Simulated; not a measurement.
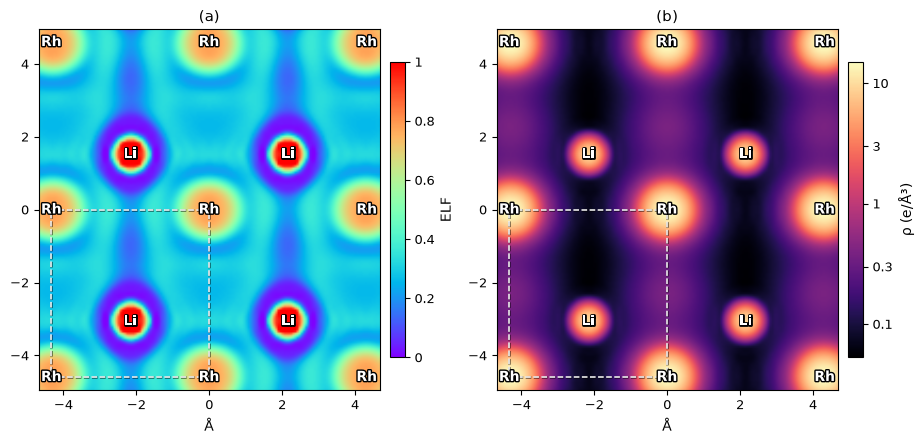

Figure 1: LiRh. (a) ELF; (b) valence charge density (pseudo) on the (110) plane of the conventional cell.

Space group P-6m2; a structure from a database of computed crystals, not necessarily the ambient phase.

Method: Kohn-Sham DFT of a periodic cell, HSE03, built-in PAW.

The density is the valence pseudo-density of a PAW calculation; it isn't the true density close to the nuclei.

Question: Interpret the plot.

Answer: Atoms in the plane: Rh and Li.
Li–Rh (2.65 Å): the density is about 0.24 e/Å³ at the midpoint; the ELF is about 0.30 at the midpoint: no shared electron pair shows on this line.
Between the atoms the lowest density in this plane is 0.05 e/Å³.
The features right at Rh and Li lie inside the PAW spheres, where the map follows smoothed inner orbitals and isn't to be read closely.

Run time: the HSE03 band structure behind this (2 atoms in its input) took 70 s on 2 threads of Intel Xeon Platinum 8581C (Emerald Rapids), with a peak memory of 1 GiB. The host was shared with other jobs. The program was a development build.
